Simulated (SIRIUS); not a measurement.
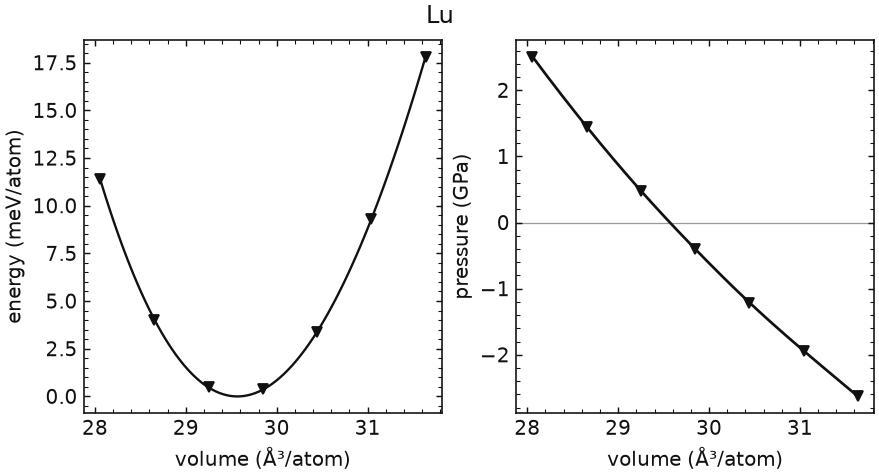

The plot gives the computed energy and pressure against volume for Lu, space group Im-3m (No. 229).

Cell as given: a = 3.385 Å, b = 3.385 Å, c = 3.385 Å, α = 109.47°, β = 109.47°, γ = 109.47°; 1 atom.

Calculation (SIRIUS 7.10.0): plane-wave DFT, no spin polarisation; energies at scaled volumes of the given cell, shape and fractions fixed, counted from the fit's minimum, third-order Birch-Murnaghan fit. Level: PBE.

k mesh 10×10×10; occupations Fermi–Dirac; smearing width 0.05 eV; potentials dojo sr pbe 0.4.1 standard; wave cutoff 1361 eV; density cutoff 5442 eV.

Q: Give the fitted equation-of-state parameters.

A: A third-order Birch–Murnaghan fit gives V0 = 29.57 Å³/atom, B0 = 43.7 GPa and B′ = 3.6.

Q: How does the pressure vary with volume?

A: It falls from 2.51 GPa at volume 28.06 Å³/atom to −2.63 GPa at 31.64 Å³/atom, and changes sign near 29.58 Å³/atom.

The computed values:

| volume (Å³/atom) | energy (meV/atom) | pressure (GPa) |
| --- | --- | --- |
| 28.06 | 11.39 | 2.51 |
| 28.65 | 4.03 | 1.45 |
| 29.25 | 0.47 | 0.48 |
| 29.85 | 0.36 | −0.40 |
| 30.44 | 3.39 | −1.21 |
| 31.04 | 9.30 | −1.94 |
| 31.64 | 17.82 | −2.63 |

The PBE equation of state behind this took 12 min of wall time on one thread of Arm Neoverse V1. The host was shared with other jobs, which can slow a run.
